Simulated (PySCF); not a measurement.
# B under other conditions

How does B answer to another spin, charge, distance or environment?

Computed with PySCF 2.14.0. Level: each script names its method and basis.

**1. The atom**

B: 1 atom, charge 0, spin multiplicity 2.

**2. The run that the others are compared with**

Input file input.py:

```python
from pyscf import gto, dft

mol = gto.M(
    atom='B 0 0 0',
    basis='pcseg-2',
    charge=0,
    spin=1,
    symmetry=True,
    verbose=4,
)
mf = dft.UKS(mol, xc='camb3lyp')
mf.kernel()
mf.dip_moment()
print('orbital energies (hartree):', [e[max(0, n-3):n+3].round(4) for e, n in zip(mf.mo_energy, mol.nelec)])
```

On the command line:

```sh
> python input.py
```

The log of this run is left out.

It gives: E(SCF) = -24.639420 Eh, 7 cycles, ⟨S²⟩ = 0.751.

**3. Electric field 0.05 a.u.**

Run 1 changes electric field: none → 0.05 a.u.; point-group symmetry: on → off.

Edit input.py of step 2 so:

```diff
@@ -7,3 +7,2 @@
     spin=1,
-    symmetry=True,
     verbose=4,
@@ -11,2 +10,7 @@
 mf = dft.UKS(mol, xc='camb3lyp')
+field = 0.05  # electric field along z, atomic units
+h = mf.get_hcore() + field*mol.intor('int1e_r')[2]
+mf.get_hcore = lambda *args: h
+e_nuc = mol.energy_nuc() - field*mol.atom_charges() @ mol.atom_coords()[:, 2]
+mf.energy_nuc = lambda *args: e_nuc
 mf.kernel()
```

On the command line:

```sh
> python input.py
```

What it wrote:

```text
PySCF version 2.14.0

[INPUT] verbose = 4
[INPUT] num. atoms = 1
[INPUT] num. electrons = 5
[INPUT] charge = 0
[INPUT] spin (= nelec alpha-beta = 2S) = 1
[INPUT] symmetry False subgroup None
[INPUT] Mole.unit = angstrom
[INPUT] Symbol           X                Y                Z      unit          X                Y                Z       unit  Magmom
[INPUT]  1 B      0.000000000000   0.000000000000   0.000000000000 AA    0.000000000000   0.000000000000   0.000000000000 Bohr   0.0

nuclear repulsion = 0
number of shells = 4
number of NR pGTOs = 46
number of NR cGTOs = 30
basis = pcseg-2
ecp = {}

******** <class 'pyscf.dft.uks.UKS'> ********
method = UKS
initial guess = minao
damping factor = 0
level_shift factor = 0
DIIS = <class 'pyscf.scf.diis.CDIIS'>
diis_start_cycle = 1
diis_space = 8
diis_damp = 0
SCF conv_tol = 1e-09
SCF conv_tol_grad = None
SCF max_cycles = 50
direct_scf = True
direct_scf_tol = 1e-13
number electrons alpha = 3  beta = 2
XC library pyscf.dft.libxc version 7.0.0
    S. Lehtola, C. Steigemann, M. J.T. Oliveira, and M. A.L. Marques.,  SoftwareX 7, 1–5 (2018)
XC functionals = camb3lyp
    T. Yanai, D. P. Tew, and N. C. Handy.,  Chem. Phys. Lett. 393, 51 (2004)
radial grids:
    Treutler-Ahlrichs [JCP 102, 346 (1995); DOI:10.1063/1.469408] (M4) radial grids

becke partition: Becke, JCP 88, 2547 (1988); DOI:10.1063/1.454033
pruning grids: <function nwchem_prune>
grids dens level: 3
symmetrized grids: False
atomic radii adjust function: <function treutler_atomic_radii_adjust>
small_rho_cutoff = 0
Set gradient conv threshold to 3.16228e-05
tot grids = 14048
init E= -24.536145709694
[... the frontier-level lines of each cycle are left out ...]

cycle= 1 E= -24.6326298611015  delta_E= -0.0965  |g|= 0.111  |ddm|= 1.93
cycle= 2 E= -24.6610260201527  delta_E= -0.0284  |g|= 0.0455  |ddm|= 1.12
cycle= 3 E= -24.664203864582  delta_E= -0.00318  |g|= 0.0185  |ddm|= 0.156
cycle= 4 E= -24.6655943448738  delta_E= -0.00139  |g|= 0.00338  |ddm|= 0.224
cycle= 5 E= -24.6656279334902  delta_E= -3.36e-05  |g|= 0.000665  |ddm|= 0.0305
cycle= 6 E= -24.6656292340435  delta_E= -1.3e-06  |g|= 0.00012  |ddm|= 0.00507
cycle= 7 E= -24.6656292717151  delta_E= -3.77e-08  |g|= 3.07e-05  |ddm|= 0.000785
cycle= 8 E= -24.6656292746899  delta_E= -2.97e-09  |g|= 7.82e-06  |ddm|= 0.000154
cycle= 9 E= -24.665629274908  delta_E= -2.18e-10  |g|= 1.19e-06  |ddm|= 5.27e-05
Extra cycle  E= -24.6656292749112  delta_E= -3.19e-12  |g|= 4.88e-07  |ddm|= 5.39e-06
converged SCF energy = -24.6656292749112  <S^2> = 0.75216178  2S+1 = 2.0021606
Dipole moment(X, Y, Z, Debye):  0.00000, -0.00000,  2.59075
orbital energies (hartree): [array([-6.9687, -0.4837, -0.267 , -0.0631, -0.0631,  0.0217]), array([-6.9571, -0.4415, -0.0529, -0.0529, -0.0431])]
```

Run time: 1.1 s. Hardware: 1 thread, shared host.

Result: E(SCF) = -24.665629 Eh (-0.7132 eV from the base), 9 cycles, ⟨S²⟩ = 0.752.

**4. PCM, ε = 4.71**

Run 2 changes solvent: none (gas phase) → PCM, ε = 4.71.

Edit input.py of step 2 so:

```diff
@@ -1,2 +1,2 @@
-from pyscf import gto, dft
+from pyscf import gto, dft, solvent
 
@@ -11,2 +11,4 @@
 mf = dft.UKS(mol, xc='camb3lyp')
+mf = solvent.PCM(mf)
+mf.with_solvent.eps = 4.71
 mf.kernel()
```

On the command line:

```sh
> python input.py
```

What it wrote:

```text
[lines on the frontier levels of each cycle are left out]
[... 7 set-up lines left out, the same as in an earlier log ...]
[INPUT] symmetry True subgroup None
[... 5 set-up lines left out, the same as in an earlier log ...]
point group symmetry = SO3
symmetry origin: [0. 0. 0.]
symmetry axis x: [1. 0. 0.]
symmetry axis y: [0. 1. 0.]
symmetry axis z: [0. 0. 1.]
num. orbitals of irrep s+0 = 4
num. orbitals of irrep p-1 = 3
num. orbitals of irrep p+0 = 3
num. orbitals of irrep p+1 = 3
num. orbitals of irrep d-2 = 2
num. orbitals of irrep d-1 = 2
num. orbitals of irrep d+0 = 2
num. orbitals of irrep d+1 = 2
num. orbitals of irrep d+2 = 2
num. orbitals of irrep f-3 = 1
num. orbitals of irrep f-2 = 1
num. orbitals of irrep f-1 = 1
num. orbitals of irrep f+0 = 1
num. orbitals of irrep f+1 = 1
num. orbitals of irrep f+2 = 1
num. orbitals of irrep f+3 = 1
[... 6 set-up lines left out, the same as in an earlier log ...]
******** <class 'pyscf.solvent._attach_solvent.PCMSymAdaptedUKS'> ********
method = PCMSymAdaptedUKS
[... 23 set-up lines left out, the same as in an earlier log ...]
symmetrized grids: True
[... 2 set-up lines left out, the same as in an earlier log ...]
******** <class 'pyscf.solvent.pcm.PCM'> (In testing) ********
[... 1 set-up line left out, the same as in an earlier log ...]
WARN: PCM is an experimental feature. It is still in testing.
Features and APIs may be changed in the future.
[... 1 set-up line left out, the same as in an earlier log ...]
lebedev_order = 29 (302 grids per sphere)
eps = 4.71
frozen = False
Freeze 0 electrons in irreps []
    5 free electrons in irreps s+0 p-1 p+0 p+1 d-2 d-1 d+0 d+1 d+2 f-3 f-2 f-1 f+0 f+1 f+2 f+3
[... 2 set-up lines left out, the same as in an earlier log ...]
PCM E_diel = -4.58318223345681e-06
Solvent Energy = -4.58318223345681e-06
init E= -24.5361502928763

PCM E_diel = -0.00189490003997794
Solvent Energy = -0.00189490003997794
cycle= 1 E= -24.6293063908295  delta_E= -0.0932  |g|= 0.0702  |ddm|= 0.494
PCM E_diel = -0.00127722684265449
Solvent Energy = -0.00127722684265449
cycle= 2 E= -24.6396151502063  delta_E= -0.0103  |g|= 0.0225  |ddm|= 0.191
PCM E_diel = -0.00121942981077895
Solvent Energy = -0.00121942981077895
cycle= 3 E= -24.6404014816065  delta_E= -0.000786  |g|= 0.00729  |ddm|= 0.0503
PCM E_diel = -0.00115616291431287
Solvent Energy = -0.00115616291431287
cycle= 4 E= -24.6405652322938  delta_E= -0.000164  |g|= 0.000617  |ddm|= 0.0347
PCM E_diel = -0.00115360109469338
Solvent Energy = -0.00115360109469338
cycle= 5 E= -24.6405657806106  delta_E= -5.48e-07  |g|= 8.59e-05  |ddm|= 0.00189
PCM E_diel = -0.00115374751926933
Solvent Energy = -0.00115374751926933
cycle= 6 E= -24.640565794877  delta_E= -1.43e-08  |g|= 5.68e-06  |ddm|= 0.000324
PCM E_diel = -0.00115375860565886
Solvent Energy = -0.00115375860565886
cycle= 7 E= -24.640565794932  delta_E= -5.5e-11  |g|= 3.57e-07  |ddm|= 2.33e-05
PCM E_diel = -0.00115375740748091
Solvent Energy = -0.00115375740748091
Extra cycle  E= -24.6405657949323  delta_E= -2.91e-13  |g|= 9.68e-08  |ddm|= 1.47e-06
converged SCF energy = -24.6405657949323  <S^2> = 0.75056779  2S+1 = 2.0005677
Dipole moment(X, Y, Z, Debye):  0.00000,  0.00000,  0.00000
orbital energies (hartree): [array([-6.9308, -0.4594, -0.2466, -0.0444, -0.0444,  0.1245]), array([-6.92  , -0.4089, -0.0329, -0.0329, -0.0103])]
```

Run time: 1.3 s. Hardware: 1 thread, shared host.

Result: E(SCF) = -24.640566 Eh (-0.0312 eV from the base), 7 cycles, ⟨S²⟩ = 0.751.

**5. Sextet**

Run 3 changes spin (2S): 1 → 5.

Edit input.py of step 2 so:

```diff
@@ -6,3 +6,3 @@
     charge=0,
-    spin=1,
+    spin=5,
     symmetry=True,
```

On the command line:

```sh
> python input.py
```

What it wrote:

```text
[lines on the frontier levels of each cycle are left out]
[... 6 set-up lines left out, the same as in an earlier log ...]
[INPUT] spin (= nelec alpha-beta = 2S) = 5
[... 33 set-up lines left out, the same as in an earlier log ...]
******** <class 'pyscf.dft.uks_symm.SymAdaptedUKS'> ********
method = SymAdaptedUKS
[... 12 set-up lines left out, the same as in an earlier log ...]
number electrons alpha = 5  beta = 0
[... 17 set-up lines left out, the same as in an earlier log ...]
init E= -24.536145709694

cycle= 1 E= -17.1300179603091  delta_E= 7.41  |g|= 0.678  |ddm|= 1.41

cycle= 2 E= -17.5553355332253  delta_E= -0.425  |g|= 0.198  |ddm|= 1.23

cycle= 3 E= -17.5888901694813  delta_E= -0.0336  |g|= 0.0168  |ddm|= 0.374

cycle= 4 E= -17.5891387437919  delta_E= -0.000249  |g|= 0.00117  |ddm|= 0.0456

cycle= 5 E= -17.5891412799911  delta_E= -2.54e-06  |g|= 0.000106  |ddm|= 0.0031

cycle= 6 E= -17.5891413026668  delta_E= -2.27e-08  |g|= 2.63e-06  |ddm|= 0.000475

cycle= 7 E= -17.5891413026769  delta_E= -1.01e-11  |g|= 9.24e-08  |ddm|= 6.96e-06

Extra cycle  E= -17.5891413026769  delta_E= 3.55e-15  |g|= 1.96e-08  |ddm|= 2.75e-07
converged SCF energy = -17.5891413026769  <S^2> = 8.75  2S+1 = 6
Dipole moment(X, Y, Z, Debye):  0.00000,  0.00000,  0.00000
orbital energies (hartree): [array([-0.3744, -0.3744, -0.3744,  0.1092,  0.122 ,  0.122 ]), array([-6.9224, -0.1301,  0.0341])]
```

It took 1 s on 1 thread, shared host.

This run: E(SCF) = -17.589141 Eh, 7 cycles, ⟨S²⟩ = 8.750.

This is not the lowest spin state: the same input with spin=1 ends 191.85 eV lower.

**6. Electric field 0.01 a.u.**

Run 4 changes electric field: none → 0.01 a.u.; point-group symmetry: on → off.

Edit input.py of step 2 so:

```diff
@@ -7,3 +7,2 @@
     spin=1,
-    symmetry=True,
     verbose=4,
@@ -11,2 +10,7 @@
 mf = dft.UKS(mol, xc='camb3lyp')
+field = 0.01  # electric field along z, atomic units
+h = mf.get_hcore() + field*mol.intor('int1e_r')[2]
+mf.get_hcore = lambda *args: h
+e_nuc = mol.energy_nuc() - field*mol.atom_charges() @ mol.atom_coords()[:, 2]
+mf.energy_nuc = lambda *args: e_nuc
 mf.kernel()
```

On the command line:

```sh
> python input.py
```

What it wrote:

```text
[... 49 set-up lines left out, the same as in an earlier log ...]
init E= -24.536145709694

[... the frontier-level lines of each cycle are left out ...]

cycle= 1 E= -24.6278043841339  delta_E= -0.0917  |g|= 0.0805  |ddm|= 0.533
cycle= 2 E= -24.6403622171637  delta_E= -0.0126  |g|= 0.0273  |ddm|= 0.22
cycle= 3 E= -24.6414317704468  delta_E= -0.00107  |g|= 0.00854  |ddm|= 0.0596
cycle= 4 E= -24.6416310260354  delta_E= -0.000199  |g|= 0.000847  |ddm|= 0.0385
cycle= 5 E= -24.6416324989548  delta_E= -1.47e-06  |g|= 0.000158  |ddm|= 0.00323
cycle= 6 E= -24.6416325537655  delta_E= -5.48e-08  |g|= 1.85e-05  |ddm|= 0.000649
cycle= 7 E= -24.6416325544197  delta_E= -6.54e-10  |g|= 5.19e-06  |ddm|= 5e-05
Extra cycle  E= -24.6416325544761  delta_E= -5.64e-11  |g|= 2.31e-06  |ddm|= 8.18e-06
converged SCF energy = -24.6416325544761  <S^2> = 0.75283366  2S+1 = 2.0028317
Dipole moment(X, Y, Z, Debye):  0.00000,  0.00000,  0.49902
orbital energies (hartree): [array([-6.932 , -0.4616, -0.2489, -0.0466, -0.0466,  0.1083]), array([-6.9212, -0.4122, -0.0377, -0.0377, -0.008 ])]
```

Run time: 1.1 s. Hardware: 1 thread, shared host.

Outcome: E(SCF) = -24.641633 Eh (-0.0602 eV from the base), 7 cycles, ⟨S²⟩ = 0.753.

**7. PCM, ε = 2.27**

Run 5 changes solvent: none (gas phase) → PCM, ε = 2.27.

Edit input.py of step 2 so:

```diff
@@ -1,2 +1,2 @@
-from pyscf import gto, dft
+from pyscf import gto, dft, solvent
 
@@ -11,2 +11,4 @@
 mf = dft.UKS(mol, xc='camb3lyp')
+mf = solvent.PCM(mf)
+mf.with_solvent.eps = 2.27
 mf.kernel()
```

On the command line:

```sh
> python input.py
```

What it wrote:

```text
[lines on the frontier levels of each cycle are left out]
[... 74 set-up lines left out, the same as in an earlier log ...]
eps = 2.27
[... 5 set-up lines left out, the same as in an earlier log ...]
PCM E_diel = -3.25530726170115e-06
Solvent Energy = -3.25530726170115e-06
init E= -24.5361489650013

PCM E_diel = -0.00134558436632732
Solvent Energy = -0.00134558436632732
cycle= 1 E= -24.6287684186084  delta_E= -0.0926  |g|= 0.0708  |ddm|= 0.494
PCM E_diel = -0.000903224831611519
Solvent Energy = -0.000903224831611519
cycle= 2 E= -24.6392706868572  delta_E= -0.0105  |g|= 0.0227  |ddm|= 0.193
PCM E_diel = -0.000862400683292058
Solvent Energy = -0.000862400683292058
cycle= 3 E= -24.6400674613537  delta_E= -0.000797  |g|= 0.00731  |ddm|= 0.0506
PCM E_diel = -0.000817725673170035
Solvent Energy = -0.000817725673170035
cycle= 4 E= -24.6402316544754  delta_E= -0.000164  |g|= 0.000623  |ddm|= 0.0347
PCM E_diel = -0.000815889061769565
Solvent Energy = -0.000815889061769565
cycle= 5 E= -24.6402322162606  delta_E= -5.62e-07  |g|= 8.68e-05  |ddm|= 0.00191
PCM E_diel = -0.00081599351148807
Solvent Energy = -0.00081599351148807
cycle= 6 E= -24.6402322308155  delta_E= -1.46e-08  |g|= 5.7e-06  |ddm|= 0.000327
PCM E_diel = -0.000816001505875853
Solvent Energy = -0.000816001505875853
cycle= 7 E= -24.6402322308709  delta_E= -5.54e-11  |g|= 3.62e-07  |ddm|= 2.34e-05
PCM E_diel = -0.00081600063313837
Solvent Energy = -0.00081600063313837
Extra cycle  E= -24.6402322308712  delta_E= -2.63e-13  |g|= 9.81e-08  |ddm|= 1.48e-06
converged SCF energy = -24.6402322308712  <S^2> = 0.75057396  2S+1 = 2.0005739
Dipole moment(X, Y, Z, Debye):  0.00000,  0.00000,  0.00000
orbital energies (hartree): [array([-6.9309, -0.4599, -0.2465, -0.0453, -0.0453,  0.1239]), array([-6.9202, -0.4093, -0.0338, -0.0338, -0.0098])]
```

It took 1.3 s on 1 thread, shared host.

This run: E(SCF) = -24.640232 Eh (-0.0221 eV from the base), 7 cycles, ⟨S²⟩ = 0.751.

**8. Side by side**

| run | E(SCF) (hartree) | from base (eV) | cycles | gap, α spin (eV) |
| --- | --- | --- | --- | --- |
| base | -24.639420 | 0 | 7 | 5.41 |
| electric field 0.05 a.u. | -24.665629 | -0.7132 | 9 | 5.55 |
| PCM, ε = 4.71 | -24.640566 | -0.0312 | 7 | 5.50 |
| sextet | -17.589141 | +191.8479 | 7 | 13.16 |
| electric field 0.01 a.u. | -24.641633 | -0.0602 | 7 | 5.50 |
| PCM, ε = 2.27 | -24.640232 | -0.0221 | 7 | 5.47 |

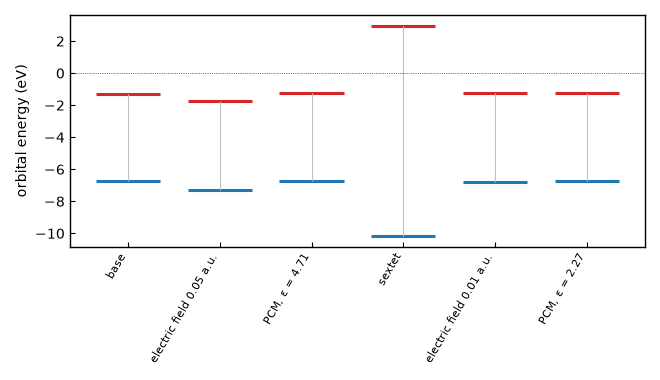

Frontier levels by run: filled blue, empty red. Open-shell runs show the α spin alone.

**Reading.** Of the runs whose energies can be compared, “sextet” moves the SCF energy most (+191.848 eV). A continuum solvent with ε = 4.71 lowers the energy by 0.031 eV. The sextet solution found lies 191.85 eV above the base doublet at this geometry and level. A continuum solvent with ε = 2.27 lowers the energy by 0.022 eV.
